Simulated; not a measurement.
# O_i in TiO₂: formation energy and charge states

An O interstitial, placed in a void with 4 neighbours (O_i) in TiO₂ (Pbcn), in a supercell of 96 atoms. The total energies were computed with r²SCAN. Zero on the horizontal axis is the valence edge.

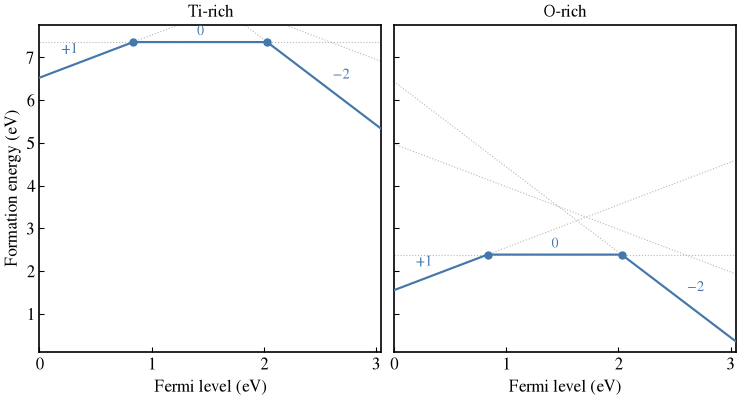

From the valence edge to the conduction edge the lowest charge state goes +1 → 0 → −2. The transition levels are ε(+1/0) = 0.84 eV and ε(0/−2) = 2.03 eV, counted from the valence edge. −1 is never the lowest state: the defect goes from 0 straight to −2, which is called negative-U behaviour. Going from Ti-rich to O-rich conditions lowers all formation energies by 4.98 eV and leaves the transition levels where they are. Dotted lines continue the other charge states. Each limit is set by that element alone; where another compound of these elements is stable, the true range is narrower. Charge states from +1 to −2 were run. Only this site was run; in some charge states another one may be lower. The corrections for finite cell size reach 0.32 eV. The gap is 3.05 eV in r²SCAN, as a rule still less than the measured one. The host's structure is taken as given; whether TiO₂ has it at room conditions isn't tested.

Wall times in the study that this comes from, which may hold more runs than are used here, on shared hosts:

| run | level | formula | atoms | charge | k-mesh | cutoff | hardware | runs | wall time |
| --- | --- | --- | --- | --- | --- | --- | --- | --- | --- |
| cell relaxation | r2SCAN | TiO2 | 12 | 0 | 6×5×6 | 500 eV | 10 threads of AMD EPYC 7R13 (Zen 3) | 1 | 18 s |
| SCF | r2SCAN | TiO2 | 12 | 0 | 6×5×6 | 500 eV | 10 threads of AMD EPYC 7R13 (Zen 3) | 1 | 2.8 s |
| SCF | r2SCAN | TiO2 | 96 | 0 | 1×1×1 | 500 eV | 1 × NVIDIA H100 80GB HBM3 with 10 threads of AMD EPYC 7R13 (Zen 3) | 1 | 2.1 s |
| relaxation of atoms | r2SCAN | TiO2 | 96 | 0 | 1×1×1 | 500 eV | 1 × NVIDIA H100 80GB HBM3 with 10 threads of AMD EPYC 7R13 (Zen 3) | 2 | 3.5 to 6 s each |
| relaxation of atoms | r2SCAN | Ti32O65 | 97 | -2 to 0 | 1×1×1 | 500 eV | 1 × NVIDIA H100 80GB HBM3 with 10 threads of AMD EPYC 7R13 (Zen 3) | 2 | 16 to 21 s each |
| relaxation of atoms | r2SCAN, spin-polarised | Ti32O65 | 97 | -2 to +1 | 1×1×1 | 500 eV | 1 × NVIDIA H100 80GB HBM3 with 10 threads of AMD EPYC 7R13 (Zen 3) | 4 | 30 to 38 s each |
| relaxation of atoms | r2SCAN | TiO2 | 24 | 0 | 2×1×2 | 500 eV | 10 threads of AMD EPYC 7R13 (Zen 3) | 1 | 5.9 s |
| SCF and bands | r2SCAN | TiO2 | 12 | 0 | 6×5×6 | 500 eV | 10 threads of AMD EPYC 7R13 (Zen 3) | 2 | 11 to 12 s each |
| SCF, from a saved state | r2SCAN | Ti32O65 | 97 | -2 to 0 | 2×2×2 | 500 eV | 1 × NVIDIA H100 80GB HBM3 with 10 threads of AMD EPYC 7R13 (Zen 3) | 6 | 4 to 7.6 s each |
| SCF and fields at the nuclei, from a saved state | r2SCAN, spin-polarised | Ti32O65 | 97 | -2 to +1 | 2×2×2 | 500 eV | 1 × NVIDIA H100 80GB HBM3 with 10 threads of AMD EPYC 7R13 (Zen 3) | 4 | 19 s each |
| SCF | r2SCAN | TiO2 | 24 | 0 | 4×2×4 | 500 eV | 10 threads of AMD EPYC 7R13 (Zen 3) | 1 | 3 s |
| place-levels (post-processing) | r2SCAN | Ti32O65 | 97 | 0 | – | – | 10 threads of AMD EPYC 7R13 (Zen 3) | 1 | 0.78 s |

Each time is that of one step. Some steps read the files of earlier runs, which need not all be listed here.
